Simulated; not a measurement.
## Charge state −1 of In_Ga in GaN (F-43m)

How does the lattice of GaN (F-43m) respond to In_Ga at charge −1, and which states lie at the filling edge? The model is a cell of 54 host atoms with 1 Ga taken out and 1 In put in.

Main program and level: unnamed code; plane-wave PAW DFT, r2SCAN; relaxation and single points of a defect supercell at fixed charge in a uniform background.

## 1. The structure

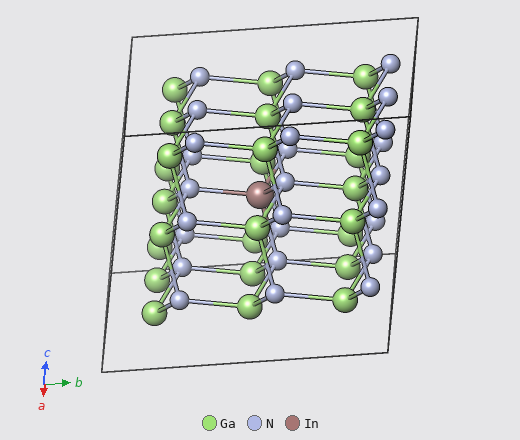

The cell as given, slightly off an axis (gallium green, nitrogen light blue, indium brown).

The cell holds 54 atoms: 26 Ga, 27 N and 1 In. Its edges and angles: a = 9.542 Å, b = 9.542 Å, c = 9.542 Å, α = 60.0°, β = 60.0°, γ = 60.0°. It derives from GaN (space group F-43m). Nearest the centre at fractional (0.333, 0.667, 0.667): In35 at 0.00 Å, N30 at 1.95 Å, N18 at 1.95 Å, N34 at 1.95 Å, N36 at 1.95 Å, Ga33 at 3.18 Å, Ga17 at 3.18 Å, Ga29 at 3.18 Å. The cell carries charge −1.

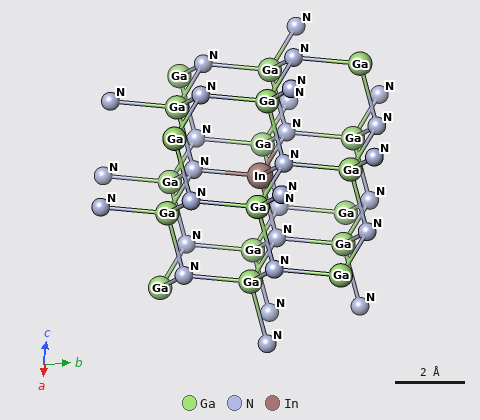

The atoms within 5 Å of the centre.

Structure file:

```xyz
54
Lattice="0.0000 6.7473 6.7473 6.7473 0.0000 6.7473 6.7473 6.7473 0.0000" Properties=species:S:1:pos:R:3 pbc="T T T"
Ga    0.0000    0.0000    0.0000
N     1.1245    1.1245    1.1245
Ga    2.2491    2.2491    0.0000
N     3.3736    3.3736    1.1245
Ga    4.4982    4.4982    0.0000
N     5.6227    5.6227    1.1245
Ga    2.2491    0.0000    2.2491
N     3.3736    1.1245    3.3736
Ga    4.4982    2.2491    2.2491
N     5.6227    3.3736    3.3736
Ga    6.7473    4.4982    2.2491
N     7.8718    5.6227    3.3736
Ga    4.4982    0.0000    4.4982
N     5.6227    1.1245    5.6227
Ga    6.7473    2.2491    4.4982
N     7.8718    3.3736    5.6227
Ga    8.9964    4.4982    4.4982
N    10.1209    5.6227    5.6227
Ga    0.0000    2.2491    2.2491
N     1.1245    3.3736    3.3736
Ga    2.2491    4.4982    2.2491
N     3.3736    5.6227    3.3736
Ga    4.4982    6.7473    2.2491
N     5.6227    7.8718    3.3736
Ga    2.2491    2.2491    4.4982
N     3.3736    3.3736    5.6227
Ga    4.4982    4.4982    4.4982
N     5.6227    5.6227    5.6227
Ga    6.7473    6.7473    4.4982
N     7.8718    7.8718    5.6227
Ga    4.4982    2.2491    6.7473
N     5.6227    3.3736    7.8718
Ga    6.7473    4.4982    6.7473
N     7.8718    5.6227    7.8718
In    8.9964    6.7473    6.7473
N    10.1209    7.8718    7.8718
Ga    0.0000    4.4982    4.4982
N     1.1245    5.6227    5.6227
Ga    2.2491    6.7473    4.4982
N     3.3736    7.8718    5.6227
Ga    4.4982    8.9964    4.4982
N     5.6227   10.1209    5.6227
Ga    2.2491    4.4982    6.7473
N     3.3736    5.6227    7.8718
Ga    4.4982    6.7473    6.7473
N     5.6227    7.8718    7.8718
Ga    6.7473    8.9964    6.7473
N     7.8718   10.1209    7.8718
Ga    4.4982    4.4982    8.9964
N     5.6227    5.6227   10.1209
Ga    6.7473    6.7473    8.9964
N     7.8718    7.8718   10.1209
Ga    8.9964    8.9964    8.9964
N    10.1209   10.1209   10.1209
```

The host's dielectric constants go in as inputs: 6.00 for the electrons alone, 10.56 with the ions, computed on the host (DFPT, PBEsol, on the r2SCAN cell), and a cell off the functional's own equilibrium shifts the ionic part.

The cell's shortest repeat is 9.5 Å.

The total moment is held at 1 μB.

## 2. Relaxing the atoms, r2SCAN

Random displacements of about 0.05 Å break the site symmetry at the start, so that the relaxation can reach a distorted minimum if there is one. Forces are taken on a 2×2×2 shifted mesh. The cell holds 1 electron more than the neutral one, with a uniform background that keeps it neutral on the whole. The electron count is odd, so at least one spin is unpaired; this run locks the moment at 1 μB.

qm1_M1.relax/input.yaml

```yaml
crystal:
  lattice:
    - [0.0, 6.74729083, 6.74729083]
    - [6.74729083, 0.0, 6.74729083]
    - [6.74729083, 6.74729083, 0.0]
  atoms:
    - { symbol: Ga, position: [0.0, 0.0, 0.0] }
    - { symbol: "N", position: [0.08333333, 0.08333333, 0.08333333] }
    - { symbol: Ga, position: [0.0, 0.0, 0.33333333] }
    - { symbol: "N", position: [0.08333333, 0.08333333, 0.41666667] }
    - { symbol: Ga, position: [0.0, 0.0, 0.66666667] }
    - { symbol: "N", position: [0.08333333, 0.08333333, 0.75] }
    - { symbol: Ga, position: [0.0, 0.33333333, 0.0] }
    - { symbol: "N", position: [0.08333333, 0.41666667, 0.08333333] }
    - { symbol: Ga, position: [0.0, 0.33333333, 0.33333333] }
    - { symbol: "N", position: [0.08333333, 0.41666667, 0.41666667] }
    - { symbol: Ga, position: [0.0, 0.33333333, 0.66666667] }
    - { symbol: "N", position: [0.08333333, 0.41666667, 0.75] }
    - { symbol: Ga, position: [0.0, 0.66666667, 0.0] }
    - { symbol: "N", position: [0.08333333, 0.75, 0.08333333] }
    - { symbol: Ga, position: [0.0, 0.66666667, 0.33333333] }
    - { symbol: "N", position: [0.08333333, 0.75, 0.41666667] }
    - { symbol: Ga, position: [0.0, 0.66666667, 0.66666667] }
    - { symbol: "N", position: [0.08333333, 0.75, 0.75] }
    - { symbol: Ga, position: [0.33333333, 0.0, 0.0] }
    - { symbol: "N", position: [0.41666667, 0.08333333, 0.08333333] }
    - { symbol: Ga, position: [0.33333333, 0.0, 0.33333333] }
    - { symbol: "N", position: [0.41666667, 0.08333333, 0.41666667] }
    - { symbol: Ga, position: [0.33333333, 0.0, 0.66666667] }
    - { symbol: "N", position: [0.41666667, 0.08333333, 0.75] }
    - { symbol: Ga, position: [0.33333333, 0.33333333, 0.0] }
    - { symbol: "N", position: [0.41666667, 0.41666667, 0.08333333] }
    - { symbol: Ga, position: [0.33333333, 0.33333333, 0.33333333] }
    - { symbol: "N", position: [0.41666667, 0.41666667, 0.41666667] }
    - { symbol: Ga, position: [0.33333333, 0.33333333, 0.66666667] }
    - { symbol: "N", position: [0.41666667, 0.41666667, 0.75] }
    - { symbol: Ga, position: [0.33333333, 0.66666667, 0.0] }
    - { symbol: "N", position: [0.41666667, 0.75, 0.08333333] }
    - { symbol: Ga, position: [0.33333333, 0.66666667, 0.33333333] }
    - { symbol: "N", position: [0.41666667, 0.75, 0.41666667] }
    - { symbol: In, position: [0.33333333, 0.66666667, 0.66666667] }
    - { symbol: "N", position: [0.41666667, 0.75, 0.75] }
    - { symbol: Ga, position: [0.66666667, 0.0, 0.0] }
    - { symbol: "N", position: [0.75, 0.08333333, 0.08333333] }
    - { symbol: Ga, position: [0.66666667, 0.0, 0.33333333] }
    - { symbol: "N", position: [0.75, 0.08333333, 0.41666667] }
    - { symbol: Ga, position: [0.66666667, 0.0, 0.66666667] }
    - { symbol: "N", position: [0.75, 0.08333333, 0.75] }
    - { symbol: Ga, position: [0.66666667, 0.33333333, 0.0] }
    - { symbol: "N", position: [0.75, 0.41666667, 0.08333333] }
    - { symbol: Ga, position: [0.66666667, 0.33333333, 0.33333333] }
    - { symbol: "N", position: [0.75, 0.41666667, 0.41666667] }
    - { symbol: Ga, position: [0.66666667, 0.33333333, 0.66666667] }
    - { symbol: "N", position: [0.75, 0.41666667, 0.75] }
    - { symbol: Ga, position: [0.66666667, 0.66666667, 0.0] }
    - { symbol: "N", position: [0.75, 0.75, 0.08333333] }
    - { symbol: Ga, position: [0.66666667, 0.66666667, 0.33333333] }
    - { symbol: "N", position: [0.75, 0.75, 0.41666667] }
    - { symbol: Ga, position: [0.66666667, 0.66666667, 0.66666667] }
    - { symbol: "N", position: [0.75, 0.75, 0.75] }
  host:
    repeats: [3, 3, 3]
    atoms:
      - { symbol: Ga, position: [0.0, 0.0, 0.0] }
      - { symbol: "N", position: [0.25, 0.25, 0.25] }
total_charge: -1
basis:
  ecutwfc: 500
  xc_grid: 2
hamiltonian:
  xc: r2scan
  pseudopotentials: { kind: paw, paw: { folder: soft_1 } }
kpoints:
  mp_grid: { grid: [2, 2, 2], shift: [0.5, 0.5, 0.5] }
magnetization:
  spin_polarized: true
  initial_magnetization: 1
  spin_locking: { lock_magnetization: hard }
scf:
  occupations: { method: fixed }
  max_iter: 100
output:
  forces: true
  charged_corrections:
    epsilon: 6.0
    static_epsilon: 10.56
    defect_position: [0.333333, 0.666667, 0.666667]
relax:
  f_tol: 0.02
  max_steps: 80
  random_displacement: { amplitude: 0.05, seed: 853 }
checkpoint:
  write: "../qm1_M1.relax.run"
  compress: false
  write_wavefunctions: true
  write_every: 100000
```

Command:

```
> dft run input.yaml --threads 4 --pin off --max-ram 7536MiB --backend cpu --events-out ev --progress --plain --runs-dir out
```

Numbers of over 12 decimals in the logs are rounded to 6 here.

The log of the run:

```text
[... repeated set-up lines and file paths are left out, and long positions are rounded to six places ...]
Warning: This run holds its total moment fixed (magnetization.spin_locking.lock_magnetization: hard) and mixes its density by anderson or broyden (scf.mixing.algorithm, typed or taken by auto). [...]
Engine: dft, aarch64-unknown-linux-gnu
Pseudopotentials: kind: paw
Pseudopotential: Ga, paw, valence charge 13, recommended cutoff 500 eV (meta_gga), soft_1/Ga.paw
Pseudopotential: N, paw, valence charge 5, recommended cutoff 500 eV (meta_gga), soft_1/N.paw
Pseudopotential: In, paw, valence charge 13, recommended cutoff 500 eV (meta_gga), soft_1/In.paw
Functional definition: r2SCAN
  parameter k0 = 0.174
  parameter k1 = 0.065
  parameter a1 = 4.9479
  exchange = r2scan_x(k0 = k0, k1 = k1, a1 = a1)
  correlation = r2scan_c
Crystal: 54 atoms, lattice volume = 614.353 Å³
Basis set: ecut = 500 eV, 15593 PW (Γ), exchange–correlation on 144×144×144 points (8 copies of the dense FFT grid, shifted against one another)
Bands: 298, of which v1, the nominal top of the filled ones, is band 244 counted from 1 (243 counted from 0)
Symmetry: 1 space group operations
k-points: 4 of 8 (time reversal used)
Non-local potential: Ga, projectors of the file, l = 0: 2, l = 1: 2, l = 2: 3, l = 3: 1
Non-local potential: N, projectors of the file, l = 0: 2, l = 1: 2, l = 2: 1
Non-local potential: In, projectors of the file, l = 0: 2, l = 1: 2, l = 2: 2, l = 3: 1
PAW form: soft (Blöchl's): semilocal exchange-correlation on the pseudo side does not see the compensation charge
PAW frozen core: Ga, regenerated for the run's functional (the file was generated under x = pbe(κ = 0.804, μ = 0.219515), c = pbe(β = 0.066725))
PAW frozen core: N, regenerated for the run's functional (the file was generated under x = pbe(κ = 0.804, μ = 0.219515), c = pbe(β = 0.066725))
PAW frozen core: In, regenerated for the run's functional (the file was generated under x = pbe(κ = 0.804, μ = 0.219515), c = pbe(β = 0.066725))
PAW one-centre angular grid: Ga, 590 points (default); XC on 160 Gauss nodes
PAW one-centre angular grid: N, 302 points (default); XC on 160 Gauss nodes
PAW one-centre angular grid: In, 590 points (default); XC on 160 Gauss nodes
Initial density: superposition of atomic densities (chi_scale 0.1, normalization cell, long waves kept (reshape's long-wave potential 0.05 eV rms))
Starting moments: Σ|m| = 1 μB on 54 of 54 sites
Initial wavefunctions: pseudopotential atomic-orbital guess
Functional: x = r2scan, c = r2scan; τ floored in thin density (d = 2e-4 eV/Å³)
SCF iter   1: F=—  HF=-114578.333695 eV  |F-HF|=—  |Δ(HF+E_count)|=         —  Δρ=5.59e-2 (↑5.40e-2 ↓5.59e-2)  dr2=6.51e1  dr2_τ=2.04e0  dr2_m=2.50e-2  M=1.000 μB ∫|m|=1.035 μB  β_m=1.20  ethr=3.10e-3  ⟨swp⟩=4.0  Hψ=6367  notcnv=0  defer=386
preconditioner: auto → Resta (q_TF=auto, 2.625 Å⁻¹)  ε∞=4.5  [insulator: Δε(μ)=0.589 eV  Ē_g=17.715 eV  n_scr=168 (ndim 8)  ℏωp=33.1 eV  f_vac=0.000  ε∞_Penn≈4.5]
spin=Collinear: Resta preconditioning applied to the charge; magnetization (m = ρ↑ − ρ↓) channel mixes plain (no charge-response kernel on spin).
SCF iter   2: F=—  HF=-114568.136982 eV  |F-HF|=—  |Δ(HF+E_count)|=    1.02e1  Δρ=3.50e-2 (↑3.50e-2 ↓3.45e-2)  dr2=2.28e1  dr2_τ=9.81e-2  dr2_m=6.42e-4  M=1.000 μB ∫|m|=1.072 μB  β_m=1.20  ethr=3.10e-3  ⟨swp⟩=2.0  Hψ=4086  notcnv=0  defer=399  κ⁻¹=1.0e0(r=1)
SCF iter   3: F=—  HF=-114566.653479 eV  |F-HF|=—  |Δ(HF+E_count)|=    1.48e0  Δρ=1.67e-2 (↑1.63e-2 ↓1.67e-2)  dr2=3.60e0  dr2_τ=2.18e-2  dr2_m=8.73e-4  M=1.000 μB ∫|m|=1.082 μB  β_m=1.20  ethr=3.10e-3  ⟨swp⟩=2.0  Hψ=3946  notcnv=0  defer=397  κ⁻¹=7.7e-2(r=2)
SCF iter   4: F=—  HF=-114566.797319 eV  |F-HF|=—  |Δ(HF+E_count)|=   1.44e-1  Δρ=9.56e-3 (↑9.56e-3 ↓9.36e-3)  dr2=1.17e0  dr2_τ=1.17e-2  dr2_m=2.06e-4  M=1.000 μB ∫|m|=1.080 μB  β_m=1.20  ethr=7.39e-4  ⟨swp⟩=2.0  Hψ=2490  notcnv=0  defer=409  κ⁻¹=9.5e-3(r=3)
SCF iter   5: F=—  HF=-114566.768052 eV  |F-HF|=—  |Δ(HF+E_count)|=   2.93e-2  Δρ=2.16e-3 (↑2.16e-3 ↓1.85e-3)  dr2=4.66e-2  dr2_τ=4.31e-4  dr2_m=3.78e-4  M=1.000 μB ∫|m|=1.078 μB  β_m=1.20  ethr=2.40e-4  ⟨swp⟩=3.0  Hψ=3948  notcnv=0  defer=417  κ⁻¹=1.8e-4(r=4)
SCF iter   6: F=—  HF=-114566.796372 eV  |F-HF|=—  |Δ(HF+E_count)|=   2.83e-2  Δρ=1.53e-3 (↑1.27e-3 ↓1.53e-3)  dr2=2.05e-2  dr2_τ=1.40e-4  dr2_m=2.04e-4  M=1.000 μB ∫|m|=1.087 μB  β_m=1.20  ethr=9.57e-6  ⟨swp⟩=3.0  Hψ=3996  notcnv=0  defer=420  κ⁻¹=1.8e-4(r=5)
SCF iter   7: F=—  HF=-114566.814867 eV  |F-HF|=—  |Δ(HF+E_count)|=   1.85e-2  Δρ=3.60e-4 (↑3.28e-4 ↓3.60e-4)  dr2=1.67e-3  dr2_τ=1.32e-5  dr2_m=1.48e-5  M=1.000 μB ∫|m|=1.088 μB  β_m=1.20  ethr=4.22e-6  ⟨swp⟩=2.0  Hψ=3957  notcnv=0  defer=420  κ⁻¹=7.7e-6(r=6)
SCF iter   8: F=—  HF=-114566.814453 eV  |F-HF|=—  |Δ(HF+E_count)|=   4.14e-4  Δρ=1.63e-4 (↑1.54e-4 ↓1.63e-4)  dr2=3.08e-4  dr2_τ=5.93e-6  dr2_m=1.68e-6  M=1.000 μB ∫|m|=1.083 μB  β_m=1.20  ethr=3.43e-7  ⟨swp⟩=2.0  Hψ=3886  notcnv=0  defer=401  κ⁻¹=6.0e-6(r=7)
SCF iter   9: F=—  HF=-114566.814545 eV  |F-HF|=—  |Δ(HF+E_count)|=   9.22e-5  Δρ=9.59e-5 (↑8.96e-5 ↓9.59e-5)  dr2=8.37e-5  dr2_τ=1.05e-6  dr2_m=7.01e-7  M=1.000 μB ∫|m|=1.083 μB  β_m=1.20  ethr=6.33e-8  ⟨swp⟩=2.2  Hψ=4143  notcnv=0  defer=417  κ⁻¹=1.7e-6(r=8)
[...]
relax step   4: F+E_penalty+E_count = -114568.97086140 eV  Δ(F+E_penalty+E_count) = -2.103e-6 eV  max|allowed force component| = 3.437e-2 eV/Å  Δτ_max = 0.0000 Å  (5 SCF iters, accepted)
[...]
relax step   5: F+E_penalty+E_count = -114568.97185748 eV  Δ(F+E_penalty+E_count) = -9.961e-4 eV  max|allowed force component| = 4.648e-3 eV/Å  Δτ_max = 0.0036 Å  (8 SCF iters, accepted)
NSCF: frozen V_eff on 4 k-points
the band table was solved once a step of the walk had ended and its energy, with any forces and stress, was formed, with the checks that follow a solve (9475 applications of the Hamiltonian). They found nothing against the state; [...]
iter 1 solved again at ethr=6.04e-12 eV; its pass at ethr=3.10e-3 eV (dr2=2.94e-8 eV) is discarded
SCF iter   1: F=—  HF=-114568.971857 eV  |F-HF|=—  |Δ(HF+E_count)|=         —  Δρ=1.11e-6 (↑1.11e-6 ↓1.11e-6)  dr2=2.94e-8  dr2_τ=1.33e-10  dr2_m=8.31e-11  M=1.000 μB ∫|m|=1.083 μB  β_m=1.20  ethr=6.04e-12  ⟨swp⟩=1.0  Hψ=6624  notcnv=0
SCF iter   2: F=-114568.971857 eV  HF=-114568.971857 eV  |F-HF|=2.35e-8  |Δ(HF+E_count)|=   2.44e-8  Δρ=8.47e-7 (↑8.39e-7 ↓8.47e-7)  dr2=1.74e-8  dr2_τ=7.71e-11  dr2_m=7.90e-12  M=1.000 μB ∫|m|=1.083 μB  ethr=6.04e-12  ⟨swp⟩=2.0  Hψ=4364  notcnv=0
SCF 6 converged in 2 iterations: F = -114568.971857 eV  dr2 = 1.74e-8
NSCF: frozen V_eff on 4 k-points
the band table was solved once a step of the walk had ended and its energy, with any forces and stress, was formed, with the checks that follow a solve (7111 applications of the Hamiltonian). They found nothing against the state; [...]
SCF converged after 2 iterations
Stability not checked: this state was not tested for a lower state beside it, because the mixer in use, unlike msr1, does not test its closes by its own steps (another_mixer; see scf.mixing.algorithm and scf.lower_state_search)
Magnetization: 1.0000 μB (244.0000 up, 243.0000 down)
Absolute magnetization: 1.0416 μB (∫|ρ↑−ρ↓|, with the PAW one-centre terms)
Spin contamination: 0.0003 ħ² per cell (⟨S²⟩ above its minimum at these occupations)
Per-site moments (μB) at R_I (Å): [(0.00238962, 0.803644), (0.018986, 0.803642), (0.00254901, 0.803642), [... 51 left out ...]
Free energy (F): -114568.971857 eV
Harris-Foulkes:  -114568.971857 eV  (|F-HF|=2.35e-8)
Internal energy: -114568.971857 eV  (E = F + TS)
E sigma→0 (E₀):  -114568.971857 eV
Fermi energy:    12.893362 (↑ 13.358281, ↓ 9.621934) eV
--- Per-component energies (eV) ---
  E_band       = -309.828250
  E_kinetic    = 6633.481266
  E_local      = -37734.779425  (includes V_loc(G=0)·N_el)
  E_nonlocal   = -1014.041984
  E_hartree    = 23747.942258
  E_xc         = -3219.319204
  E_vxc        = -3842.325230  (∫ρ·V_xc dr)
  E_paw        = -60041.369996  (= ΣΔE_a)
  E_vpaw       = -12059.258685  (= ΣTr[D̂ρ^β])
  E_aug_tail   = 0.000367  (compensation charges beyond the density's cutoff)
  E_vtau       = 211.210640  (kinetic-family band-sum trace: ∫τ·v_τ [+ j·A + Jᵃ·Aᵃ] dr)
  E_ewald      = -42924.072741
  E_core_change = -16.812399  (= ΣΔE_core)
  E_smearing   = -0.000000  (= −TS)
  E_closure    = 0.000000  (closes the sum)
  E_deformation_potential = -18.272438  (in the stress; not in F)
  Σ components = -114568.971857   (vs F -114568.971857, Δ=0.00e0)
--- Forces (eV/Å), atoms counted from 1 ---
  atom   1  Ga     0.00071935    -0.00016464    -0.00006618
  atom   2  N      0.00017212     0.00004660     0.00029682
  [... 14 atoms left out ...]
  atom  17  Ga     0.00120358    -0.00003631    -0.00122906
  atom  18  N      0.00141127    -0.00101657     0.00058177
  [... 6 atoms left out ...]
  atom  25  Ga     0.00078750     0.00045568     0.00059233
  [... 3 atoms left out ...]
  atom  29  Ga     0.00026899     0.00141368    -0.00049751
  atom  30  N     -0.00055734     0.00046403    -0.00009658
  [... 2 atoms left out ...]
  atom  33  Ga    -0.00145106    -0.00086626     0.00089078
  atom  34  N      0.00040985    -0.00054995     0.00129976
  atom  35  In    -0.00022162     0.00193790    -0.00154791
  atom  36  N      0.00313638     0.00145565     0.00353447
  [... 10 atoms left out ...]
  atom  47  Ga     0.00045740     0.00129695    -0.00072303
  [... 7 atoms left out ...]
  max |Σ_I F_I| component: 1.02e-2 eV/Å
--- Charged-cell corrections in eV (Makov–Payne, q = -1.000 e, ε = 10.560) ---
  F (periodic)     = -114568.971857  (uncorrected; the corrections below are reported, never added to it)
  E_corr1          = +0.231646  (monopole, q²α_M/2εL)
  F Makov-Payne    = -114568.740212  (F + E_corr1; no measured alignment; for a localised charge, not one spread in a band: unchecked)
  no potential alignment in this run, which stands beside a crystal: run the host's input off dft write-host-input, and read the two finished runs by dft place-levels (neither reads a slab, a wire or a sheet, whose cell leaves a vacuum)
--- Band table (eV; the first three rows and the last of 8) ---
  k-point 0 ↑: bands = ["-7.1252", "-6.6517", "-6.4676", "-6.4675", [... 290 left out ...] "19.0931", "19.2387", "20.2114", "20.2115"]
  k-point 1 ↑: bands = ["-6.9374", "-6.7773", "-6.6250", "-6.5383", [... 290 left out ...] "18.8377", "19.3100", "19.5308", "19.7947"]
  [... further k-points left out ...]
--- Relaxed structure (5 steps of the walk, 5 accepted, 0 SCFs on fresh bases) ---
  F+E_penalty+E_count = -114568.97185748 eV   max|allowed force component| = 4.648e-3 eV/Å
  atoms:
    - { symbol: Ga, position: [0.000402, -0.001442, -0.000372] }
    - { symbol: N, position: [0.083955, 0.081840, 0.082910] }
    [... 14 atoms left out ...]
    - { symbol: Ga, position: [-0.002329, 0.665347, 0.666414] }
    - { symbol: N, position: [0.064091, 0.755118, 0.756210] }
    [... 6 atoms left out ...]
    - { symbol: Ga, position: [0.333865, 0.329111, 0.002131] }
    [... 3 atoms left out ...]
    - { symbol: Ga, position: [0.333844, 0.329170, 0.666417] }
    - { symbol: N, position: [0.423626, 0.395590, 0.756208] }
    [... 2 atoms left out ...]
    - { symbol: Ga, position: [0.333841, 0.665351, 0.330245] }
    - { symbol: N, position: [0.423632, 0.755129, 0.396654] }
    - { symbol: In, position: [0.333710, 0.665220, 0.666267] }
    - { symbol: N, position: [0.423599, 0.755081, 0.756177] }
    [... 10 atoms left out ...]
    - { symbol: Ga, position: [0.669552, 0.329128, 0.666430] }
    [... 7 atoms left out ...]
```

Wall time 13 min (4 threads of Arm Neoverse V1, shared host); peak memory 6.1 GiB.

[end of part 1 of 2]

[Logs are printed without paths, hosts, clocks, repeated set-up lines and the standing remarks that a program may print on its own settings, such as how far it seeks lower states.]

[Hosts, paths, dates, database ids (printed as entryN), source tags and the programs' standing remarks are cut or masked in the printed files.]

[A defect's name tells the site on which it was built; relaxed atoms can leave that site.]

[For some hosts the program warned that the k-mesh of the response run may be too coarse for force constants and the static dielectric constant; such warnings are not shown here.]
